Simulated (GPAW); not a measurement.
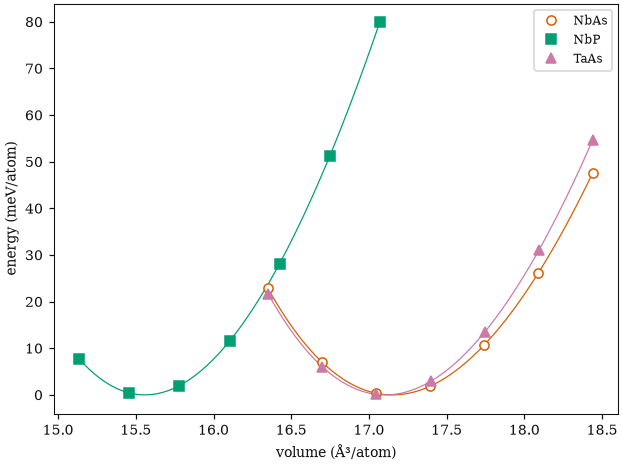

Computed with GPAW 26.7.0: PAW DFT in plane waves, on a grid or in atomic orbitals, no spin polarisation; energies at scaled volumes of the given cell, shape and fractions fixed, counted from the fit's minimum, third-order Birch-Murnaghan fit. Level: PBEsol.

```csv
setting,value
k mesh,7×7×7
occupations,Fermi–Dirac
smearing width,0.05 eV
potentials,PAW data sets made by gpaw setup for the functional
wave cutoff,600 eV
```

Caption: Energy against volume, with one curve for each compound, for NbAs, NbP and TaAs (all in space group I4_1md (No. 109)).

The fitted equilibrium volumes, smallest first, are NbP 15.558, TaAs 17.105, NbAs 17.151 Å³/atom. The fitted bulk moduli, smallest first, are NbAs 179.6, TaAs 192.8, NbP 205.6 GPa.

Limits of the calculation: shape and atomic fractions are frozen while scaling, which makes layered, chain and framework solids too stiff.

Cost: 3 timed runs behind this (PBEsol equation of state; inputs of 4 atoms) needed 6 to 6.2 min of wall time each, on 4 MPI ranks of Arm Neoverse V2. The hosts were shared with other jobs.
